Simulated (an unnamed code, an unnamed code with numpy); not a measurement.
# Band extrema and thermoelectric coefficients of MgO, part 3 of 3

Wanted: the gap, valleys, effective masses and constant-relaxation-time transport of MgO.

unnamed code; DFT PBEsol, scalar-relativistic, plane waves, norm-conserving pseudopotentials.

So far, gap on the ground-state mesh (eV): step 2 (a first look on a coarse mesh) 2.94; step 3 (relaxation) 3.16; step 4 (tight relaxation) 3.17; step 6 (effective masses) 3.17.

## (7) Transport from the interpolated bands

The bands are interpolated by star functions and summed on a fine mesh. With rigid bands and one relaxation time τ, the Seebeck coefficient is free of τ and the conductivities scale with it.

This step: DFT PBEsol, scalar-relativistic, plane waves, norm-conserving pseudopotentials (unnamed code with numpy post-processing).

This step gave:

- hole density-of-states mass at 300 K: 7.32 m_e, all valleys
- electron density-of-states mass at 300 K: 0.31 m_e, all valleys; rough where light
- gap used: 3.167 eV

Rigid bands, constant relaxation time; rows that the mesh does not resolve are left out; y agrees with x. Transport, by row, the first 40 of 46 rows:

```
T (K)  doping (cm^-3, + holes)  mu - E_VBM (eV)  S x (uV/K)  S z (uV/K)  sigma/tau x (1/(Ω m s))  sigma/tau z (1/(Ω m s))  kappa_e/tau x (W/(m K s))  kappa_e/tau z (W/(m K s))  S² sigma/tau x (W/(m K² s))  S² sigma/tau z (W/(m K² s))  R_H, B along z (cm³/C)  Lorenz number (1e-8 V²/K²)  conductivity mass (m_e)  minority/majority carriers  mean S with tau ~ 1/DOS (uV/K)
  300                 -1.00e21            4.097       -10.4       -11.7                  5.72e19                  6.14e19                    4.15e14                    4.45e14                       6.14e9                       8.47e9                -0.00624                        2.42                    0.481                    7.40e-70                            -2.6
  300                 -3.00e20            3.635         -23       -22.8                  2.12e19                  2.24e19                    1.52e14                    1.64e14                      1.12e10                      1.16e10                 -0.0207                        2.41                    0.391                    1.40e-61                           -12.7
  300                 -1.00e20            3.405       -44.5         -45                  7.89e18                  8.38e18                    5.53e13                    5.88e13                      1.56e10                      1.70e10                 -0.0623                        2.34                     0.35                    3.20e-57                           -25.3
  300                 -3.00e19            3.273       -91.7       -91.6                  2.51e18                  2.68e18                    1.65e13                    1.75e13                      2.11e10                      2.25e10                  -0.209                        2.19                     0.33                    1.70e-54                           -64.9
  300                 -3.00e18            3.164      -251.4      -250.4                  2.60e17                  2.80e17                    1.48e12                    1.59e12                      1.64e10                      1.75e10                   -2.09                         1.9                    0.317                    1.20e-51                          -211.2
  300                 -1.00e18            3.131      -342.4      -341.5                  8.70e16                  9.36e16                    4.88e11                    5.22e11                      1.02e10                      1.09e10                   -6.28                        1.87                    0.316                    1.30e-50                            -300
  300                 -1.00e17             3.07        -539      -538.4                  8.71e15                  9.37e15                    4.85e10                    5.17e10                       2.53e9                       2.72e9                   -62.8                        1.85                    0.316                    1.30e-48                          -495.7
  300                  1.00e17           0.2201       967.7       955.7                  2.11e14                  6.20e15                     1.47e9                    3.21e10                       1.98e8                       5.66e9                    98.8                        1.76                     1.28                    1.40e-48                           908.8
  300                  1.00e18           0.1605       769.3       757.3                  2.11e15                  6.20e16                    1.47e10                    3.21e11                       1.25e9                      3.56e10                    9.88                        1.76                     1.28                    1.40e-50                           710.4
  300                  3.00e18           0.1321       674.6       662.6                  6.34e15                  1.86e17                    4.41e10                    9.63e11                       2.89e9                      8.17e10                     3.3                        1.76                     1.28                    1.50e-51                           615.8
  300                  1.00e19           0.1008       571.1         559                  2.11e16                  6.20e17                    1.47e11                    3.21e12                       6.89e9                      1.94e11                   0.992                        1.76                     1.28                    1.30e-52                           512.3
  300                  3.00e19           0.0721       476.9       464.6                  6.34e16                  1.86e18                    4.42e11                    9.64e12                      1.44e10                      4.01e11                   0.333                        1.77                     1.28                    1.50e-53                           418.4
  300                  1.00e20           0.0398         375       361.8                  2.11e17                  6.20e18                    1.48e12                    3.22e13                      2.97e10                      8.12e11                   0.103                        1.77                     1.28                    1.30e-54                           317.3
  300                  3.00e20           0.0081       285.2       269.6                  6.34e17                  1.86e19                    4.50e12                    9.69e13                      5.16e10                      1.35e12                   0.037                        1.78                     1.28                    1.20e-55                           229.5
  300                  1.00e21          -0.0341       196.6       172.7                  2.14e18                  6.19e19                    1.57e13                    3.29e14                      8.28e10                      1.85e12                  0.0147                        1.82                     1.28                    7.30e-57                           144.7
  600                 -1.00e21            4.093       -22.7       -23.2                  5.69e19                  6.10e19                    8.24e14                    8.85e14                      2.94e10                      3.28e10                -0.00627                        2.42                    0.484                    6.00e-35                            -6.6
  600                 -3.00e20             3.63       -45.3       -45.5                  2.10e19                  2.23e19                    2.95e14                    3.14e14                      4.32e10                      4.61e10                 -0.0209                        2.34                    0.394                    1.60e-30                           -22.7
  600                 -1.00e20            3.395       -85.9       -85.8                  7.76e18                  8.25e18                    1.02e14                    1.08e14                      5.72e10                      6.07e10                 -0.0626                        2.19                    0.356                    4.40e-28                           -54.7
  600                 -3.00e19            3.252      -157.9      -157.5                  2.45e18                  2.61e18                    2.94e13                    3.14e13                      6.11e10                      6.48e10                  -0.209                           2                    0.337                    2.30e-26                          -119.3
  600                 -1.00e19            3.169      -240.6      -240.1                  8.32e17                  8.88e17                    9.51e12                    1.01e13                      4.82e10                      5.12e10                  -0.627                         1.9                    0.331                    3.50e-25                          -198.1
  600                 -3.00e18            3.097      -339.8      -339.2                  2.51e17                  2.69e17                    2.81e12                    3.00e12                      2.90e10                      3.09e10                   -2.09                        1.86                    0.329                    4.70e-24                          -295.4
  600                 -1.00e18            3.037      -433.2      -432.5                  8.39e16                  8.98e16                    9.32e11                    9.95e11                      1.57e10                      1.68e10                   -6.27                        1.85                    0.328                    4.40e-23                          -388.1
  600                 -1.00e17            2.917        -631      -630.3                  8.40e15                  8.98e15                    9.30e10                    9.93e10                       3.34e9                       3.57e9                   -62.7                        1.84                    0.328                    4.60e-21                          -585.6
  600                  1.00e17           0.4953        1078        1029                  2.61e14                  5.92e15                     3.55e9                    5.43e10                       3.03e8                       6.28e9                     283                        1.59                     1.31                    4.60e-21                            1002
  600                  1.00e18           0.3762       879.9         831                  2.61e15                  5.92e16                    3.55e10                    5.43e11                       2.02e9                      4.09e10                    28.3                        1.59                     1.31                    4.60e-23                           803.9
  600                  3.00e18           0.3194       785.2       736.3                  7.83e15                  1.78e17                    1.07e11                    1.63e12                       4.83e9                      9.64e10                    9.43                        1.59                     1.31                    5.10e-24                           709.2
  600                  1.00e19           0.2571       681.5       632.6                  2.61e16                  5.92e17                    3.55e11                    5.43e12                      1.21e10                      2.37e11                    2.83                        1.59                     1.31                    4.60e-25                           605.6
  600                  3.00e19              0.2         587       537.9                  7.84e16                  1.78e18                    1.07e12                    1.63e13                      2.70e10                      5.14e11                   0.945                        1.59                     1.31                    5.00e-26                           511.1
  600                  1.00e20           0.1369       483.6       434.4                  2.62e17                  5.92e18                    3.56e12                    5.45e13                      6.13e10                      1.12e12                   0.285                        1.59                     1.31                    4.50e-27                             408
  600                  3.00e20           0.0777         390       340.2                  7.94e17                  1.77e19                    1.08e13                    1.64e14                      1.21e11                      2.05e12                  0.0968                        1.61                     1.31                    4.70e-28                             315
  600                  1.00e21           0.0068       289.4       238.2                  2.74e18                  5.85e19                    3.67e13                    5.58e14                      2.29e11                      3.32e12                  0.0306                        1.65                     1.32                    3.60e-29                           216.6
  900                 -3.00e20             3.62       -67.2       -67.4                  2.07e19                  2.20e19                    4.21e14                    4.49e14                      9.36e10                      1.00e11                 -0.0209                        2.26                    0.399                    4.60e-20                           -35.1
  900                 -1.00e20            3.378      -121.3      -121.3                  7.60e18                  8.08e18                    1.42e14                    1.51e14                      1.12e11                      1.19e11                 -0.0627                        2.07                    0.363                    3.20e-18                           -82.3
  900                 -3.00e19            3.217      -204.6      -204.3                  2.38e18                  2.54e18                    4.13e13                    4.40e13                      9.97e10                      1.06e11                  -0.209                        1.93                    0.347                    8.40e-17                          -160.2
  900                 -1.00e19            3.111      -292.3      -291.9                  8.05e17                  8.58e17                    1.35e13                    1.44e13                      6.88e10                      7.32e10                  -0.627                        1.87                    0.342                    9.90e-16                          -245.7
  900                 -3.00e18             3.01      -393.5      -393.1                  2.43e17                  2.59e17                    4.03e12                    4.30e12                      3.76e10                      4.00e10                   -2.09                        1.85                    0.341                    1.20e-14                          -345.9
  900                 -1.00e18            2.922      -487.5        -487                  8.11e16                  8.65e16                    1.34e12                    1.43e12                      1.93e10                      2.05e10                   -6.28                        1.84                     0.34                    1.10e-13                          -439.6
  900                 -1.00e17            2.743      -685.5      -685.1                  8.11e15                  8.66e15                    1.34e11                    1.43e11                       3.81e9                       4.06e9                   -62.8                        1.84                     0.34                    1.10e-11                          -637.5
  900                  1.00e17           0.7884        1130        1070                  3.19e14                  5.60e15                     6.21e9                    7.32e10                       4.08e8                       6.41e9                     334                        1.53                     1.36                    1.10e-11                            1050
  900                  1.00e18           0.6098       931.3       871.2                  3.19e15                  5.60e16                    6.21e10                    7.32e11                       2.77e9                      4.25e10                    33.4                        1.53                     1.36                    1.10e-13                           851.5
```

Mean of the diagonal. Seebeck coefficient against p-type doping:

```
p-type doping (cm^-3)  300 K (μV/K)  600 K (μV/K)  900 K (μV/K)
               1.0e17           964          1062          1110
               1.0e18           765           864           911
               3.0e18           671           769           817
               1.0e19           567           665           713
               3.0e19           473           571           618
               1.0e20           371           467           514
               3.0e20           280           373           420
               1.0e21           189           272           317
```

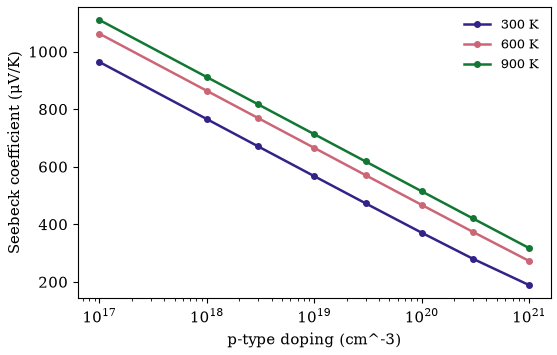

Seebeck coefficient against p-type doping.

The density of states has structure finer than the step of the table below, so its rows give means over 0.5 eV, whole bins alone (the curve runs from -1.5 to 4.66 eV). Peaks (eV: height): -0.94: 2.14.

Density of states against energy, zero at the valence-band maximum; means over each step:

```
energy (eV)  density of states (states/eV/cell)
       -1.0                                1.91
       -0.5                                1.40
        0.0                               0.430
        0.5                                   0
        1.0                                   0
        1.5                                   0
        2.0                                   0
        2.5                                   0
        3.0                              7.2e-4
        3.5                              0.0162
        4.0                              0.0349
```

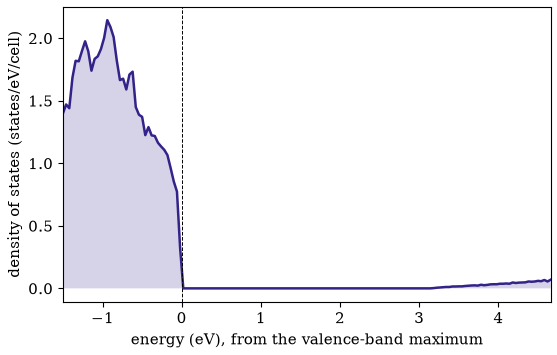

Density of states, plotted against energy.

Settings: bands on 18×18×18 points, 2332 star functions (5 a point), sums on 105×105×99; no shift of the gap.

The thermal density-of-states mass of electrons, 0.31 mₑ, agrees with 0.30 mₑ from the curvature and the valley count.

## (8) Outcome

```yaml
gap: 3.167 eV, indirect
valence_band_maximum: K
conduction_band_minimum: Γ
electron_masses_m: 0.292, 0.311, 0.311
hole_masses_m: 0.463, 11.9, 11.9
hole_valleys: 2
seebeck_coefficient_at_300_k_p_type_1e19_cm_minus3_x_y_z: 571, 571, 559 µV/K
```

MgO has an indirect gap of 3.17 eV at this level, from K to Γ, with conductivity masses of 0.30 mₑ (from the curvature) for electrons and 1.3 mₑ for holes. The conduction valley is nearly isotropic. At 1e20 cm⁻³ and 300 K the power factor over τ is larger for holes, by a factor of 18; equal relaxation times are assumed, which favours heavy bands. Between 1e17 and 1e18 cm⁻³ the Seebeck coefficient of holes falls by 198 µV/K, the (k/e) ln 10 = 198 µV/K a decade of a non-degenerate gas. Semilocal functionals usually give gaps that are too small, and light masses that are too light along with them.

Wall times in the study that this comes from, which may hold more runs than are used here (unnamed code, PBEsol, MgO, 2 atoms, cutoff 1142.9 eV), all on 4 threads of Arm Neoverse V1, shared host:

| run | k-mesh | dense mesh | runs | wall time |
| --- | --- | --- | --- | --- |
| SCF | 9×9×6 | – | 1 | 1.7 s |
| cell relaxation | 9×9×8 | – | 2 | 5.7 to 9.2 s each |
| SCF, dense-mesh levels and bands, from a saved state | 9×9×8 | 18×18×18 | 1 | 8.9 s |
| SCF and states at listed k-points, from a saved state | 9×9×8 | – | 1 | 4.4 s |

Each time is that of one step. Some steps read the files of earlier runs, which need not all be listed here.

[Launcher and loader lines and one remark on files are left out of these logs.]

[Logs are printed without paths, hosts, clocks, repeated set-up lines and the standing remarks that a program may print on its own settings, such as how far it seeks lower states.]

[Hosts, paths, dates, database ids (printed as entryN), source tags and the programs' standing remarks are cut or masked in the printed files.]
